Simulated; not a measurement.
# Geometry relaxation, with input and output: CH2F2

CH2F2, computed with RKS PBE0-D4/def2-TZVP.

Figures and captions count atoms from 1; the log counts them from 0 in places.

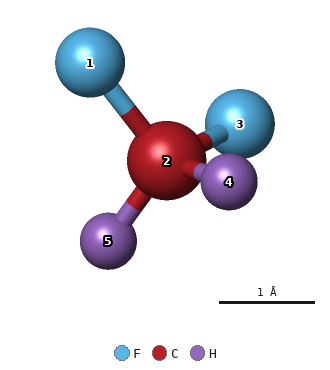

*The starting structure (ball-and-stick view, seen at a tilt; atoms are numbered from 1 in the order of the input).*

Bond lengths as drawn: C–F 1.35 to 1.36 Å and C–H 1.09 Å.

## Input file
```yaml
crystal:
  periodic: [false, false, false]
  atoms:
    - {symbol: F, position_ang: [-0.635103, -0.867999, 1.864669]}
    - {symbol: C, position_ang: [0.252672, -0.026432, 1.292041]}
    - {symbol: F, position_ang: [-0.440296, 0.979463, 0.696682]}
    - {symbol: H, position_ang: [0.884946, 0.406357, 2.071437]}
    - {symbol: H, position_ang: [0.812852, -0.564511, 0.524346]}
basis:
  gaussian: {orbitals: def2-TZVP}
hamiltonian: {xc: pbe0, dispersion: d4}
relax: {f_tol: 0.005, max_steps: 200}
```

Machine: 4 threads of Intel Xeon, 163 GiB of memory available, shared host.

Launched with:
```bash
dft run in.yaml --threads 4 --pin off --events-out ev --progress --plain --max-ram 9574MiB
```

## The program's output
```
Functional definition: PBE0
  name "PBE0"
  cite "Adamo & Barone, J. Chem. Phys. 110, 6158 (1999) doi:10.1063/1.478522"
  cite "Perdew, Burke & Ernzerhof, Phys. Rev. Lett. 77, 3865 (1996) doi:10.1103/PhysRevLett.77.3865"
  parent pbe
  parameter a = 0.25
  parameter kappa = 0.804
  parameter beta = 0.06672455060314922
  exchange = (1 - a)*pbe_x(kappa = kappa, mu = beta*pi^2/3) + a*exact_x
  correlation = pbe_c(beta = beta)
580 factors; their error is unknown
mean field evaluation 1: about -6498.4034 eV, gradient 2.8e1 eV
mean field evaluation 2: about -6498.2328 eV, gradient 3.2e1 eV
mean field evaluation 4: about -6499.5386 eV, gradient 1.2e0 eV
mean field evaluation 8: about -6499.5580 eV, gradient 3.2e-1 eV
mean field evaluation 16: about -6499.5581 eV, gradient 1.3e-5 eV
mean field -6499.55810604 eV, -238.8543548384 hartree, gradient 1.3e-5 eV, S^2 0.000000; 0 other end points of the search recorded, 0 dependent functions left out
the calculation of the forces begins
reference -6499.55812229 eV, -238.8543554354 hartree; 13, 13 occupied and 92, 92 virtual orbitals, 580 factors
relax step   1: F+E_penalty+E_count = -6499.58772847 eV  Δ(F+E_penalty+E_count) = +0.000e0 eV  max|allowed force component| = 2.538e-1 eV/Å  Δτ_max = 0.0000 Å  (24 SCF iters, accepted)
these checks for a lower state are left out or cut short: starts, cluster_reference, orbital_swaps, neighbouring_geometries, increment
580 factors; their error is unknown
mean field -6499.55917688 eV, -238.8543941910 hartree, gradient 1.9e-5 eV, S^2 0.000000; 0 other end points of the search recorded, 0 dependent functions left out
the calculation of the forces begins
reference -6499.55919315 eV, -238.8543947889 hartree; 13, 13 occupied and 92, 92 virtual orbitals, 580 factors
relax step   2: F+E_penalty+E_count = -6499.58880029 eV  Δ(F+E_penalty+E_count) = -1.072e-3 eV  max|allowed force component| = 1.368e-1 eV/Å  Δτ_max = 0.0035 Å  (29 SCF iters, accepted)
these checks for a lower state are left out or cut short: starts, cluster_reference, orbital_swaps, neighbouring_geometries, increment
580 factors; their error is unknown
mean field -6499.55954904 eV, -238.8544078677 hartree, gradient 1.8e-5 eV, S^2 0.000000; 0 other end points of the search recorded, 0 dependent functions left out
the calculation of the forces begins
reference -6499.55956534 eV, -238.8544084664 hartree; 13, 13 occupied and 92, 92 virtual orbitals, 580 factors
relax step   3: F+E_penalty+E_count = -6499.58917526 eV  Δ(F+E_penalty+E_count) = -3.750e-4 eV  max|allowed force component| = 4.568e-3 eV/Å  Δτ_max = 0.0030 Å  (29 SCF iters, accepted)
580 factors; their error is unknown
mean field evaluation 32: about -6499.5424 eV, gradient 8.5e-5 eV
```

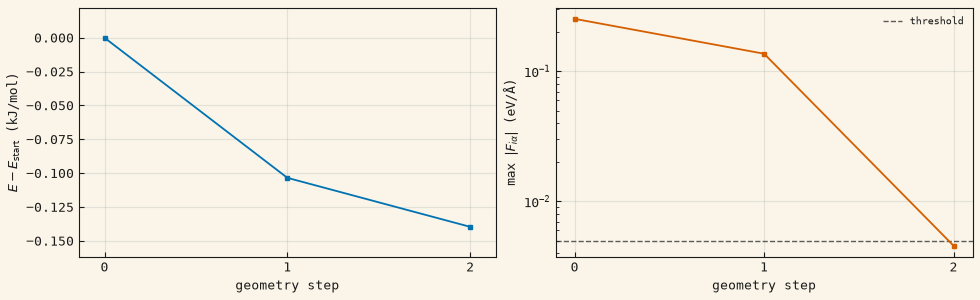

*Progress of the relaxation, step by step (the first geometry is step 0 here and step 1 in the log).*

The atom that moves furthest after the best rigid fit is C2 (0.006 Å). By element the largest moves are C 0.006 Å, H 0.003 Å, F 0.002 Å. Distances before and after: C2–F3 1.359 → 1.351 Å. After 2 geometry steps the energy has fallen by 0.14 kJ/mol. The largest force component goes from 0.25 to 0.0046 eV/Å. (Atoms are counted from 1 in the order of the input.)

```
mean field -6499.55954904 eV, -238.8544078677 hartree, gradient 1.8e-5 eV, S^2 0.000000; 1 other end points of the search recorded, 0 dependent functions left out
the calculation of the forces begins
reference -6499.55956534 eV, -238.8544084664 hartree; 13, 13 occupied and 92, 92 virtual orbitals, 580 factors
Total energy: -6499.58919155 eV, -238.8554972098 hartree
Atom 0 at    -0.633329    -0.869546     1.864652 Å, force    -0.002326    -0.004528     0.003104 eV/Å
Atom 1 at     0.248676    -0.021782     1.290822 Å, force     0.002024     0.000260    -0.000690 eV/Å
Atom 2 at    -0.438592     0.978286     0.696253 Å, force    -0.001133     0.004568    -0.002647 eV/Å
Atom 3 at     0.885980     0.404196     2.070686 Å, force     0.000617    -0.000347    -0.000222 eV/Å
Atom 4 at     0.812337    -0.564276     0.526762 Å, force     0.000817     0.000045     0.000455 eV/Å
Dipole moment:     0.384850    -0.037364     0.005096 e Å
```

## Trajectory as extended XYZ (Å, eV, eV/Å), 3 frames, from step=1 to step=3
```
5
Properties=species:S:1:pos:R:3:forces:R:3 step=1 energy=-6499.58773
F    -0.6351   -0.8680    1.8647    0.0566  -0.0339  -0.0020
C     0.2527   -0.0264    1.2920   -0.2538   0.2517  -0.0629
F    -0.4403    0.9795    0.6967    0.1407  -0.1513   0.0657
H     0.8849    0.4064    2.0714    0.0327  -0.0337   0.0013
H     0.8129   -0.5645    0.5243    0.0238  -0.0328  -0.0022
5
Properties=species:S:1:pos:R:3:forces:R:3 step=2 energy=-6499.58880
F    -0.6337   -0.8695    1.8647    0.0092  -0.0145   0.0072
C     0.2500   -0.0241    1.2920   -0.1047   0.1368  -0.0677
F    -0.4392    0.9795    0.6956    0.0712  -0.0940   0.0538
H     0.8858    0.4050    2.0709    0.0108  -0.0113   0.0079
H     0.8121   -0.5640    0.5260    0.0136  -0.0170  -0.0013
5
Properties=species:S:1:pos:R:3:forces:R:3 step=3 energy=-6499.58918
F    -0.6333   -0.8695    1.8647   -0.0023  -0.0045   0.0031
C     0.2487   -0.0218    1.2908    0.0020   0.0003  -0.0007
F    -0.4386    0.9783    0.6963   -0.0011   0.0046  -0.0026
H     0.8860    0.4042    2.0707    0.0006  -0.0003  -0.0002
H     0.8123   -0.5643    0.5268    0.0008   0.0000   0.0005
```

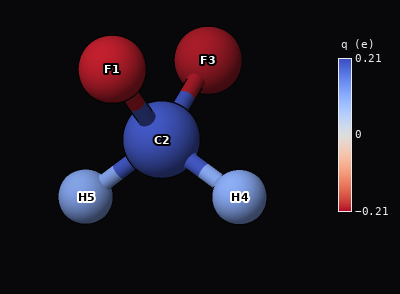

*Mulliken charges, as the colour of each atom (ball-and-stick view, seen at a tilt; atoms are numbered from 1 in the order of the input; Mulliken charges depend strongly on the basis).*

By element: F −0.20, C +0.19 and H +0.10 e.

## Results in brief

- outcome: converged
- total energy: −6499.5892 eV
- mean-field energy: −6499.5596 eV
- dispersion energy: −0.0296 eV
- SCF solution under orbital rotations: stable
- largest force (length of the vector) at the end: 0.006 eV/Å
- dipole moment: 1.86 D
- wall time: 1.2 s (CPU time 4 s)
- peak memory: 0.46 GiB
